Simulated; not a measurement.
# C2H5BO2: single points with varied inputs

How do the results and run time of C2H5BO2 respond when the settings are drawn wide?

Computed with an electronic-structure code, Gaussian basis. Level: the settings change from run to run.

## 1. The geometry

The structure was relaxed beforehand with PBE0-D4 in a triple-zeta def2 set.

SMILES `C=COBO`, 10 atoms, charge 0, spin multiplicity 1.

Atoms are counted from 1 here; the program's logs count them from 0.

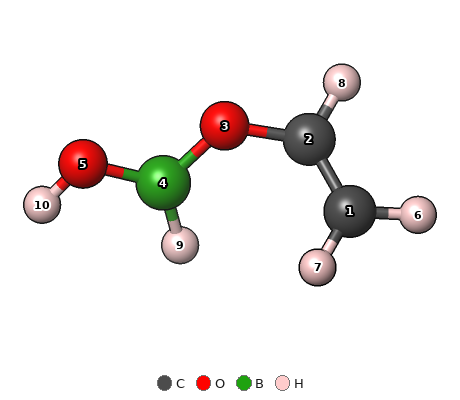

The geometry (carbon dark grey, oxygen red, boron green, hydrogen pink); atoms are numbered from 1 in the order of the file.

## 2. BHLYP/def2-mTZVP

Set apart from the defaults: atoms shaken by 0.15 Å, a grid of angular degree 47.

File in.yaml:

```yaml
crystal:
  periodic: [false, false, false]
  atoms:
    - {symbol: C, position_ang: [-0.133585, -1.088537, 1.471426]}
    - {symbol: C, position_ang: [0.770422, -0.664702, 0.720412]}
    - {symbol: O, position_ang: [0.577736, 0.397724, -0.319650]}
    - {symbol: B, position_ang: [-0.259349, 0.887668, -1.115746]}
    - {symbol: O, position_ang: [-0.160873, 1.551142, -1.886175]}
    - {symbol: H, position_ang: [0.099510, -1.842176, 2.238305]}
    - {symbol: H, position_ang: [-0.500685, -0.378190, 1.538451]}
    - {symbol: H, position_ang: [1.812670, -1.285840, 0.444304]}
    - {symbol: H, position_ang: [-1.333418, 0.025158, -0.763689]}
    - {symbol: H, position_ang: [-0.690759, 2.228705, -2.449022]}
basis:
  gaussian: {orbitals: def2-mTZVP, final_grid: {core_spheres: 20, valence_spheres: 16, degree: 47}}
hamiltonian: {xc: {name: BHLYP}}
output: {forces: true}
```

Launch:

```console
> dft run in.yaml --threads 2 --pin off --events-out ev --progress --plain --max-ram 4352MiB
```

What it wrote, shortened:

```text
Functional definition: BHLYP
  name "BHLYP"
  cite "Becke, J. Chem. Phys. 98, 1372 (1993) doi:10.1063/1.464304"
  cite "Becke, Phys. Rev. A 38, 3098 (1988) doi:10.1103/PhysRevA.38.3098"
  cite "Lee, Yang & Parr, Phys. Rev. B 37, 785 (1988) doi:10.1103/PhysRevB.37.785"
[...]
1126 factors; integrals over basis functions are off by at most 9.3e-4 eV
[...]
mean field -6915.48914683 eV, -254.1395386591 hartree, gradient 1.4e-5 eV, S^2 0.000000; 0 other end points of the search recorded, 0 dependent functions left out
[...]
reference -6915.48932835 eV, -254.1395453300 hartree; 19, 19 occupied and 101, 101 virtual orbitals, 1126 factors
Total energy: -6915.48932835 eV, -254.1395453300 hartree
Atom 0 at    -0.133585    -1.088537     1.471426 Å, force     9.998123   -18.868166     1.481222 eV/Å
Atom 1 at     0.770422    -0.664702     0.720412 Å, force     7.056948    -0.804995    -8.666699 eV/Å
Atom 2 at     0.577736     0.397724    -0.319650 Å, force     7.591928    -3.590015     7.473798 eV/Å
Atom 3 at    -0.259349     0.887668    -1.115746 Å, force   -10.590624   -27.255662    27.143554 eV/Å
Atom 4 at    -0.160873     1.551142    -1.886175 Å, force     2.220721    29.316835   -31.630213 eV/Å
Atom 5 at     0.099510    -1.842176     2.238305 Å, force    -0.731490     0.685881    -0.756392 eV/Å
Atom 6 at    -0.500685    -0.378190     1.538451 Å, force   -14.441445    19.261510     3.508236 eV/Å
Atom 7 at     1.812670    -1.285840     0.444304 Å, force    -3.043703     2.274013     0.715742 eV/Å
Atom 8 at    -1.333418     0.025158    -0.763689 Å, force     0.124476     1.818774    -1.239410 eV/Å
Atom 9 at    -0.690759     2.228705    -2.449022 Å, force     1.815064    -2.838176     1.970162 eV/Å
Dipole moment:     0.024266     0.401258    -0.217697 e Å
```

Run time: 3.7 s. Hardware: 2 threads of Arm Neoverse V2, shared host.

Largest force 43.184 eV/Å, dipole 2.20 D.

## 3. BLYP/def2-TZVPD

This run has D4 dispersion, the search for lower states set to off.

File in.yaml:

```yaml
crystal:
  periodic: [false, false, false]
  atoms:
    - {symbol: C, position_ang: [-0.012215, -0.855403, 1.534387]}
    - {symbol: C, position_ang: [0.880094, -0.704351, 0.568639]}
    - {symbol: O, position_ang: [0.862004, 0.265667, -0.381783]}
    - {symbol: B, position_ang: [-0.263922, 0.663800, -1.036584]}
    - {symbol: O, position_ang: [-0.136860, 1.752990, -1.830372]}
    - {symbol: H, position_ang: [0.108647, -1.657924, 2.248893]}
    - {symbol: H, position_ang: [-0.864055, -0.195438, 1.641759]}
    - {symbol: H, position_ang: [1.750485, -1.345995, 0.477350]}
    - {symbol: H, position_ang: [-1.294169, 0.060359, -0.923060]}
    - {symbol: H, position_ang: [-0.947010, 1.965195, -2.296130]}
basis:
  gaussian: {orbitals: def2-TZVPD}
hamiltonian: {xc: {name: BLYP}, dispersion: d4}
scf: {lower_state_search: off}
```

The command is unchanged.

What it wrote, shortened:

```text
Functional definition: BLYP
  name "BLYP"
  cite "Becke, Phys. Rev. A 38, 3098 (1988) doi:10.1103/PhysRevA.38.3098"
  cite "Lee, Yang & Parr, Phys. Rev. B 37, 785 (1988) doi:10.1103/PhysRevB.37.785"
[...]
1136 factors; their error is unknown
[...]
mean field -6928.53011804 eV, -254.6187855116 hartree, gradient 5.2e-6 eV, S^2 0.000000; 0 other end points of the search recorded, 0 dependent functions left out
reference -6928.53051726 eV, -254.6188001828 hartree; 19, 19 occupied and 217, 217 virtual orbitals, 1136 factors
Total energy: -6928.88470018 eV, -254.6318161651 hartree
Checks for a lower state left out: stability, starts, cluster_reference, orbital_swaps, neighbouring_geometries, increment
```

Run time: 2.1 s. Hardware: 2 threads of Arm Neoverse V2, shared host; peak memory 0.25 GiB.

## 4. rPW86-PBE/x2c-TZVPPall

This run has atoms shaken by 0.15 Å, D3(BJ) with three-body dispersion.

File in.yaml:

```yaml
crystal:
  periodic: [false, false, false]
  atoms:
    - {symbol: C, position_ang: [-0.086710, -1.278830, 1.848740]}
    - {symbol: C, position_ang: [0.869277, -0.765300, 0.899614]}
    - {symbol: O, position_ang: [0.723568, 0.399618, -0.412293]}
    - {symbol: B, position_ang: [-0.388862, 0.548299, -1.062228]}
    - {symbol: O, position_ang: [0.097736, 1.713036, -1.896262]}
    - {symbol: H, position_ang: [0.248809, -1.439760, 2.168675]}
    - {symbol: H, position_ang: [-0.677719, 0.021695, 1.859264]}
    - {symbol: H, position_ang: [1.660572, -1.447263, 0.492886]}
    - {symbol: H, position_ang: [-1.449229, 0.115388, -0.713802]}
    - {symbol: H, position_ang: [-0.970869, 1.955933, -2.358683]}
basis:
  gaussian: {orbitals: x2c-TZVPPall}
hamiltonian: {xc: {name: rPW86-PBE}, dispersion: d3bjatm}
output: {forces: true}
```

The command is unchanged.

What it wrote, shortened:

```text
Functional definition: rPW86-PBE
  name "rPW86-PBE"
  cite "Murray, Lee & Langreth, J. Chem. Theory Comput. 5, 2754 (2009) doi:10.1021/ct900365q"
  cite "Perdew, Burke & Ernzerhof, Phys. Rev. Lett. 77, 3865 (1996) doi:10.1103/PhysRevLett.77.3865"
  parent pbe
[...]
1127 factors; their error is unknown
[...]
mean field -6916.29567651 eV, -254.1691780780 hartree, gradient 4.4e-5 eV, S^2 0.000000; 0 other end points of the search recorded, 0 dependent functions left out
[...]
reference -6916.29579131 eV, -254.1691822968 hartree; 19, 19 occupied and 206, 206 virtual orbitals, 1127 factors
Total energy: -6916.46083947 eV, -254.1752477050 hartree
Relativity: scalar
Atom 0 at    -0.086710    -1.278830     1.848740 Å, force  -114.364698    66.398900  -118.424748 eV/Å
Atom 1 at     0.869277    -0.765300     0.899614 Å, force    -2.653186    -1.806101    -2.576018 eV/Å
Atom 2 at     0.723568     0.399618    -0.412293 Å, force     2.889623    -4.535711     5.737152 eV/Å
Atom 3 at    -0.388862     0.548299    -1.062228 Å, force     0.299793     3.368594    -1.138817 eV/Å
Atom 4 at     0.097736     1.713036    -1.896262 Å, force    -7.435293    -0.740405    -1.985227 eV/Å
Atom 5 at     0.248809    -1.439760     2.168675 Å, force   116.037955   -59.147008   116.092441 eV/Å
Atom 6 at    -0.677719     0.021695     1.859264 Å, force     0.799751    -4.259495     1.062329 eV/Å
Atom 7 at     1.660572    -1.447263     0.492886 Å, force     0.059682     1.148247     0.635428 eV/Å
Atom 8 at    -1.449229     0.115388    -0.713802 Å, force    -0.118445     0.024956    -0.781610 eV/Å
Atom 9 at    -0.970869     1.955933    -2.358683 Å, force     4.484819    -0.451977     1.379070 eV/Å
Dipole moment:    -0.230591    -0.296814     0.187985 e Å
```

It took 7.5 s on 2 threads of Arm Neoverse V2, shared host; peak memory 0.28 GiB.

Largest force 177.518 eV/Å, dipole 2.02 D.

## 5. B3LYP/def2-TZVP

This run has atoms shaken by 0.08 Å, D3(BJ) with three-body dispersion.

File in.yaml:

```yaml
crystal:
  periodic: [false, false, false]
  atoms:
    - {symbol: C, position_ang: [-0.009337, -0.903512, 1.587305]}
    - {symbol: C, position_ang: [0.975377, -0.619156, 0.646962]}
    - {symbol: O, position_ang: [0.763856, 0.147443, -0.442357]}
    - {symbol: B, position_ang: [-0.341573, 0.652122, -0.896506]}
    - {symbol: O, position_ang: [-0.139542, 1.579833, -1.871363]}
    - {symbol: H, position_ang: [0.089052, -1.494947, 2.233607]}
    - {symbol: H, position_ang: [-0.850876, -0.158487, 1.593153]}
    - {symbol: H, position_ang: [1.781304, -1.357236, 0.419016]}
    - {symbol: H, position_ang: [-1.313472, 0.002727, -0.978531]}
    - {symbol: H, position_ang: [-0.956379, 2.016141, -2.400887]}
basis:
  gaussian: {orbitals: def2-TZVP}
hamiltonian: {xc: {name: B3LYP}, dispersion: d3bjatm}
```

The command is unchanged.

What it wrote, shortened:

```text
Functional definition: B3LYP
  name "B3LYP"
  cite "Stephens, Devlin, Chabalowski & Frisch, J. Phys. Chem. 98, 11623 (1994) doi:10.1021/j100096a001"
  cite "Becke, Phys. Rev. A 38, 3098 (1988) doi:10.1103/PhysRevA.38.3098"
  cite "Lee, Yang & Parr, Phys. Rev. B 37, 785 (1988) doi:10.1103/PhysRevB.37.785"
  cite "Vosko, Wilk & Nusair, Can. J. Phys. 58, 1200 (1980) doi:10.1139/p80-159"
[...]
1051 factors; their error is unknown
[...]
mean field -6928.49045575 eV, -254.6173279492 hartree, gradient 3.7e-5 eV, S^2 0.000000; 0 other end points of the search recorded, 0 dependent functions left out
reference -6928.49071841 eV, -254.6173376017 hartree; 19, 19 occupied and 166, 166 virtual orbitals, 1051 factors
Total energy: -6928.76864727 eV, -254.6275512991 hartree
```

Wall time 2.8 s (2 threads of Arm Neoverse V2, shared host); peak memory 0.37 GiB.

## 6. RPBE/cc-pVDZ

This run has atoms shaken by 0.03 Å, a point charge of 2.00 e beside it, D3(BJ) with three-body dispersion.

File in.yaml:

```yaml
crystal:
  periodic: [false, false, false]
  atoms:
    - {symbol: C, position_ang: [0.006659, -0.814993, 1.601055]}
    - {symbol: C, position_ang: [0.878699, -0.664153, 0.644937]}
    - {symbol: O, position_ang: [0.904676, 0.222347, -0.360105]}
    - {symbol: B, position_ang: [-0.342551, 0.673326, -1.036568]}
    - {symbol: O, position_ang: [-0.167481, 1.734157, -1.867564]}
    - {symbol: H, position_ang: [0.121370, -1.648940, 2.251158]}
    - {symbol: H, position_ang: [-0.839086, -0.216881, 1.635052]}
    - {symbol: H, position_ang: [1.735639, -1.355728, 0.501205]}
    - {symbol: H, position_ang: [-1.369412, 0.077742, -0.955417]}
    - {symbol: H, position_ang: [-0.985130, 2.009160, -2.302123]}
basis:
  gaussian: {orbitals: cc-pVDZ, point_charges: [{charge: 2.00, position_ang: [5.529, 0.533, -0.274]}]}
hamiltonian: {xc: {name: RPBE}, dispersion: d3bjatm}
```

Same command.

What it wrote:

```text
Functional definition: RPBE
  name "RPBE"
  cite "Hammer, Hansen & Nørskov, Phys. Rev. B 59, 7413 (1999) doi:10.1103/PhysRevB.59.7413"
  cite "Perdew, Burke & Ernzerhof, Phys. Rev. Lett. 77, 3865 (1996) doi:10.1103/PhysRevLett.77.3865"
  parameter kappa = 0.804
  parameter beta = 0.06672455060314922
  exchange = rpbe_x(kappa = kappa, mu = beta*pi^2/3)
  correlation = pbe_c(beta = beta)
1074 factors; their error is unknown
mean field evaluation 1: about -6918.4968 eV, gradient 6.7e1 eV
mean field evaluation 2: about -6901.1469 eV, gradient 1.2e2 eV
mean field evaluation 4: about -6927.9149 eV, gradient 6.4e0 eV
mean field evaluation 8: about -6928.0185 eV, gradient 1.2e-1 eV
mean field evaluation 16: about -6927.9596 eV, gradient 1.4e-4 eV
mean field -6927.95956867 eV, -254.5978182089 hartree, gradient 6.3e-5 eV, S^2 0.000000; 0 other end points of the search recorded, 0 dependent functions left out
reference -6927.95960113 eV, -254.5978194019 hartree; 19, 19 occupied and 76, 76 virtual orbitals, 1074 factors
Total energy: -6928.77566330 eV, -254.6278091333 hartree
```

Run time: 1.1 s. Hardware: 2 threads of Arm Neoverse V2, shared host.

[end of part 1 of 2]
